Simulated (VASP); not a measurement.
Run report: K, single-point calculation

K (slab, 3 atoms in the cell), computed with Kohn-Sham DFT of a periodic cell, PBEsol, VASP PAW PBE potentials, minimal, no spin polarisation (VASP 6.6.1).

The structure derives from a Materials Project entry. It belongs to a series of runs on one base structure; here: scf = ALGO=Normal IMIX=4 AMIX=0.05 BMIX=1.0 MAXMIX=-45 NELMDL=-5 EDIFF=1e-06 NELM=100 empty=6; the (1 1 1) slab of K, cut from the database cell, not relaxed.

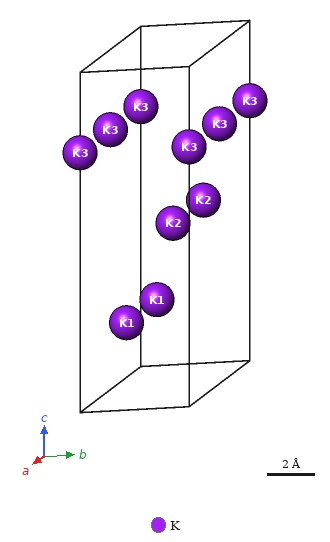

Figure 1. The structure (ball-and-stick view of the 2 × 1 repeat of the cell, with the vacuum cut short, seen slightly off an axis; atoms are numbered from 1 in the order of the input).

## Results in brief

```tsv
quantity	value
outcome	converged
electrons treated	21
free energy	−3.0570 eV
Fermi energy	−1.896 eV
gap on the k-point mesh	none (metallic)
largest force (length of the vector)	0.035 eV/Å
hardware	1 thread of Intel Xeon (Sapphire Rapids), 64 GiB of memory available, shared host
wall time	35 s
peak memory	0.45 GiB
```

## INCAR
```
SYSTEM = K
PREC = Accurate
ENCUT = 500
EDIFF = 1E-6
ISMEAR = 0
SIGMA = 0.05
LREAL = .False.
LASPH = .True.
NELM = 100
ALGO = Normal
ISIF = 2
LWAVE = .False.
LCHARG = .False.
LDIPOL = .True.
IDIPOL = 3
DIPOL = 0.5 0.5 0.500
GGA = PS
NBANDS = 16
IMIX = 4
AMIX = 0.05
BMIX = 1.0
MAXMIX = -45
NELMDL = -5
```

## KPOINTS
```
Automatic mesh
0
Gamma
  5 5 1
  0 0 0
```

## POSCAR
```
K
1.0
    4.7968325411      0.0000000000      0.0000000000
   -2.3984162705      4.1541788383      0.0000000000
    0.0000000000      0.0000000000     22.8331947381
K
3
Direct
    0.6666666667      0.3333333333      0.3284691470
    0.3333333333      0.6666666667      0.5000000000
    0.0000000000      0.0000000000      0.6715308530
```

Launched with:
```bash
cat potpaw_PBE.64/K_pv/POTCAR > POTCAR
mpirun -np 1 vasp_std > vasp.out
```

## OSZICAR
```
N       E                     dE             d eps       ncg     rms          rms(c)
DAV:   1     0.439942139391E+02    0.43994E+02   -0.80001E+03   200   0.848E+02
DAV:   2    -0.233966570535E+01   -0.46334E+02   -0.46109E+02   184   0.151E+02
DAV:   3    -0.314143718812E+01   -0.80177E+00   -0.80118E+00   208   0.194E+01
DAV:   4    -0.315333506886E+01   -0.11898E-01   -0.11898E-01   208   0.268E+00
DAV:   5    -0.315357407502E+01   -0.23901E-03   -0.23900E-03   232   0.406E-01    0.190E+00
DAV:   6    -0.311083382801E+01    0.42740E-01   -0.48963E-02   216   0.588E-01    0.174E+00
DAV:   7    -0.307064815863E+01    0.40186E-01   -0.81057E-01   192   0.216E+00    0.120E+00
DAV:   8    -0.306324142142E+01    0.74067E-02   -0.18813E-02   184   0.453E-01    0.113E+00
DAV:   9    -0.306107338910E+01    0.21680E-02   -0.12190E-01   216   0.126E+00    0.211E-01
DAV:  10    -0.305887018118E+01    0.22032E-02   -0.12728E-02   192   0.417E-01    0.216E-01
DAV:  11    -0.305801589439E+01    0.85429E-03   -0.16803E-03   208   0.184E-01    0.116E-01
DAV:  12    -0.305702551946E+01    0.99037E-03   -0.82253E-03   184   0.268E-01    0.355E-02
DAV:  13    -0.305705934123E+01   -0.33822E-04   -0.50808E-04   208   0.632E-02    0.350E-02
DAV:  14    -0.305699323502E+01    0.66106E-04   -0.36008E-04   208   0.696E-02    0.110E-02
DAV:  15    -0.305699098851E+01    0.22465E-05   -0.52006E-05   232   0.159E-02    0.637E-03
DAV:  16    -0.305699104160E+01   -0.53096E-07   -0.30521E-06   136   0.608E-03
   1 F= -.30569910E+01 E0= -.30542945E+01  d E =-.539306E-02
```

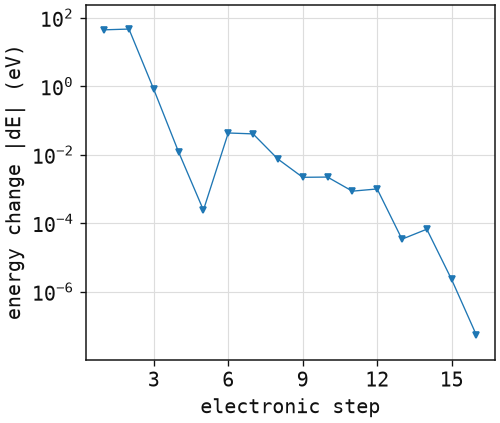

Figure 2. Convergence of the self-consistent field: energy change |dE| against the electronic step. It takes 16 electronic steps. The density is held fixed in the first few steps, and dE rises again when its update begins.

## Parts of OUTCAR
```
SYSTEM = K
   PREC = Accurate
   ENCUT = 500
   EDIFF = 1E-6
   ISMEAR = 0
   LREAL = .False.
   LASPH = .True.
   NELM = 100
   ISIF = 2
   GGA = PS
   IMIX = 4
   AMIX = 0.05
   NELMDL = -5

 Found      5 irreducible k-points:

 Following reciprocal coordinates:
            Coordinates               Weight
  0.000000  0.000000  0.000000      1.000000
  0.200000  0.000000  0.000000      6.000000
  0.400000  0.000000  0.000000      6.000000
  0.200000  0.200000  0.000000      6.000000
  0.400000  0.200000  0.000000      6.000000
   k-points           NKPTS =      5   k-points in BZ     NKDIM =      5   number of bands    NBANDS=     16
   number of dos      NEDOS =    301   number of ions     NIONS =      3
   total plane-waves  NPLWV = 217728
   dimension x,y,z NGX =    36 NGY =   36 NGZ =  168
   dimension x,y,z NGXF=    72 NGYF=   72 NGZF=  336
   ions per type =               3
   NGX,Y,Z   is equivalent  to a cutoff of  12.48, 12.48, 12.23 a.u.
   NGXF,Y,Z  is equivalent  to a cutoff of  24.95, 24.95, 24.46 a.u.
 SYSTEM =  K
   PREC   = accura    normal or accurate (medium, high low for compatibility)
   ISTART =      0    job   : 0-new  1-cont  2-samecut
   ICHARG =      2    charge: 1-file 2-atom 10-const
   ISPIN  =      1    spin polarized calculation?
   LNONCOLLINEAR =      F non collinear calculations
   LSORBIT =      F    spin-orbit coupling
   LASPH  =      T    aspherical Exc in radial PAW
   ENCUT  =  500.0 eV  36.75 Ry    6.06 a.u.   8.75  8.75 41.63*2*pi/ulx,y,z
   NELM   =    100;   NELMIN=  2; NELMDL= -5     # of ELM steps
   EDIFF  = 0.1E-05   stopping-criterion for ELM
   LREAL  =      F    real-space projection
   EDIFFG = 0.1E-04   stopping-criterion for IOM
   NSW    =      0    number of steps for IOM
   IBRION =     -1    ionic relax: 0-MD 1-quasi-New 2-CG
   NFREE  =      0    steps in history (QN), initial steepest desc. (CG)
   ISIF   =      2    stress and relaxation
   ISYM   =      2    0-nonsym 1-usesym 2-fastsym
   POTIM  = 0.5000    time-step for ionic-motion
   TEBEG  =    0.0;   TEEND  =   0.0 temperature during run
   PSTRESS=    0.0 pullay stress
   NELECT =      21.0000    total number of electrons
   NUPDOWN=      -1.0000    fix difference up-down
   EMIN   =  10.00;   EMAX   =-10.00  energy-range for DOS
   EFERMI =   0.00;   METHOD = LEGACY
   ISMEAR =     0;   SIGMA  =   0.05  broadening in eV -4-tet -1-fermi 0-gaus
   EFERMI_NEDOS =   21; number of points for ismear=-14 and -15
   IALGO  =     38    algorithm
   IMIX   =      4    mixing-type and parameters
     AMIX     =   0.05;   BMIX     =  1.00
     AMIX_MAG =   0.20;   BMIX_MAG =  1.00
  volume/ion in A,a.u.               =     151.66      1023.49
  Fermi-wavevector in a.u.,A,eV,Ry     =   0.587236  1.109715  4.691912  0.344846
  Thomas-Fermi vector in A             =   1.634030
   LORBIT       =      0    0 simple, 1 ext, 2 COOP (PROOUT), +10 PAW based schemes
   GGA     = PS    functional components
   LHFCALC =     F    Hartree Fock is set to
   AEXX    =    0.0000 exact exchange contribution
   IVDW    =     0    specifies the selected vdW correction
   LEPSILON=     F    determine dielectric tensor
   LRPA    =     F    only Hartree local field effects (RPA)
 non-spin polarized calculation
 Gauss-broadening in eV      SIGMA  =   0.05
  energy-cutoff  :      500.00
  volume of cell :      454.99
 maximum number of plane-waves:     11573
 NGX is ok and might be reduce to    36
   NGX = 17   NGY = 17   NGZ = 83

 dipolmoment           0.000000      0.000000      0.000000 electrons x Angstroem

 number of electron      21.0000005 magnetization

 dipolmoment           0.000000      0.000000     -0.000000 electrons x Angstroem

 Free energy of the ion-electron system (eV)
  ---------------------------------------------------
  ext. energy  EPLUGINS =         0.00000000
  ---------------------------------------------------
  free energy    TOTEN  =        -3.05699104 eV

  energy without entropy =       -3.05159798  energy(sigma->0) =       -3.05429451

 E-fermi :  -1.8962     XC(G=0):  -3.3946     alpha+bet : -1.1627

 val. band max:       -1.9200153522   @ k =   0.2000   0.0000   0.0000
 cond. band min:      -1.7209813830   @ k =   0.4000   0.0000   0.0000
 fundamental gap:      0.1990339693
 Fermi energy:        -1.8961682915

 k-point     1 :       0.0000    0.0000    0.0000
  band No.  band energies     occupation
      1     -17.5680      2.00000
      2     -17.5666      2.00000
      3     -17.5218      2.00000
      4     -17.5218      2.00000
      5     -17.5218      2.00000
      6     -17.5218      2.00000
      7     -17.3332      2.00000
      8     -17.3127      2.00000
      9     -17.3127      2.00000
     10      -3.6979      2.00000
     11      -3.1697      2.00000
     12      -2.2981      2.00000
     13      -1.1969      0.00000
     14      -0.4675      0.00000
     15       0.4113      0.00000
     16       0.6650      0.00000

 k-point     2 :       0.2000    0.0000    0.0000
  band No.  band energies     occupation
      1     -17.5657      2.00000
      2     -17.5648      2.00000
      3     -17.5362      2.00000
      4     -17.5360      2.00000
      5     -17.5253      2.00000
      6     -17.5253      2.00000
      7     -17.3316      2.00000
      8     -17.3269      2.00000
      9     -17.3162      2.00000
     10      -3.3065      2.00000
     11      -2.7852      2.00000
     12      -1.9200      1.50000
     13      -0.9426      0.00000
     14      -0.1493      0.00000
     15       0.6571      0.00000
     16       0.9179      0.00000

 k-point     3 :       0.4000    0.0000    0.0000
  band No.  band energies     occupation
      1     -17.5623      2.00000
      2     -17.5618      2.00000
      3     -17.5592      2.00000
      4     -17.5588      2.00000
      5     -17.5309      2.00000
      6     -17.5308      2.00000
      7     -17.3496      2.00000
      8     -17.3290      2.00000
      9     -17.3218      2.00000
     10      -2.2111      2.00000
     11      -1.7210      0.00000
     12      -0.8958      0.00000
     13      -0.6453      0.00000
     14      -0.2866      0.00000
     15      -0.1404      0.00000
     16       0.4469      0.00000

 k-point     4 :       0.2000    0.2000    0.0000
  band No.  band energies     occupation
      1     -17.5628      2.00000
      2     -17.5626      2.00000
      3     -17.5511      2.00000
      4     -17.5508      2.00000
      5     -17.5336      2.00000
      6     -17.5335      2.00000
      7     -17.3417      2.00000
      8     -17.3295      2.00000
      9     -17.3244      2.00000
     10      -2.5611      2.00000
     11      -2.0573      1.99999
     12      -1.2139      0.00000
     13      -0.4456      0.00000
     14       0.2260      0.00000
     15       0.2559      0.00000
     16       0.5441      0.00000

 k-point     5 :       0.4000    0.2000    0.0000
  band No.  band energies     occupation
      1     -17.5612      2.00000
      2     -17.5609      2.00000
      3     -17.5582      2.00000
      4     -17.5578      2.00000
      5     -17.5407      2.00000
      6     -17.5406      2.00000
      7     -17.3487      2.00000
      8     -17.3315      2.00000
      9     -17.3282      2.00000
     10      -1.2453      0.00000
     11      -1.2104      0.00000
     12      -0.8065      0.00000
     13      -0.7573      0.00000
     14      -0.1812      0.00000
     15      -0.0172      0.00000
     16       0.2637      0.00000

------------------------ aborting loop because EDIFF is reached ----------------------------------------

 vacuum level on the upper side and lower side of the slab       (xc-potential included)        -0.355        -0.355

  FORCE on cell =-STRESS in cart. coord.  units (eV):
  Direction    XX          YY          ZZ          XY          YZ          ZX
  --------------------------------------------------------------------------------------
  -------------------------------------------------------------------------------------
  Total       -0.5851895     -0.5851895     -0.2738898     -0.0000000      0.0000000      0.0000000
  in kB       -2.0606331     -2.0606331     -0.9644508     -0.0000000      0.0000000      0.0000000
  external PRESSURE =      -1.6952390 kB  Pullay stress =       0.0000000 kB

 VOLUME and BASIS-vectors are now :
 -----------------------------------------------------------------------------
  energy-cutoff  :      500.00
  volume of cell :      454.99
      direct lattice vectors                 reciprocal lattice vectors
     4.796832541  0.000000000  0.000000000     0.208470901  0.120360731  0.000000000
    -2.398416270  4.154178838  0.000000000     0.000000000  0.240721461  0.000000000
     0.000000000  0.000000000 22.833194738     0.000000000  0.000000000  0.043795886

 POSITION                                       TOTAL-FORCE (eV/Angst)
 -----------------------------------------------------------------------------------
      2.39842      1.38473      7.50000        -0.000000      0.000000      0.034706
     -0.00000      2.76945     11.41660         0.000000      0.000000     -0.000000
      0.00000      0.00000     15.33319         0.000000     -0.000000     -0.034706
 -----------------------------------------------------------------------------------
    total drift:                               -0.000000      0.000000      0.000000

  FREE ENERGIE OF THE ION-ELECTRON SYSTEM (eV)
  ---------------------------------------------------
  free  energy   TOTEN  =        -3.0569910416 eV

  energy  without entropy=       -3.0515979797  energy(sigma->0) =       -3.05429451

 vacuum level on the upper side and lower side of the slab         0.334         0.334
```

## CONTCAR
```
K
   1.00000000000000
     4.7968325410999997    0.0000000000000000    0.0000000000000000
    -2.3984162704999998    4.1541788383000000    0.0000000000000000
     0.0000000000000000    0.0000000000000000   22.8331947381000013
  K
     3
Direct
     0.6666666667000030    0.3333333332999970    0.3284691469999999
     0.3333333332999970    0.6666666667000030    0.5000000000000000
     0.0000000000000000    0.0000000000000000    0.6715308530000001

  0.00000000E+00  0.00000000E+00  0.00000000E+00
  0.00000000E+00  0.00000000E+00  0.00000000E+00
  0.00000000E+00  0.00000000E+00  0.00000000E+00
```
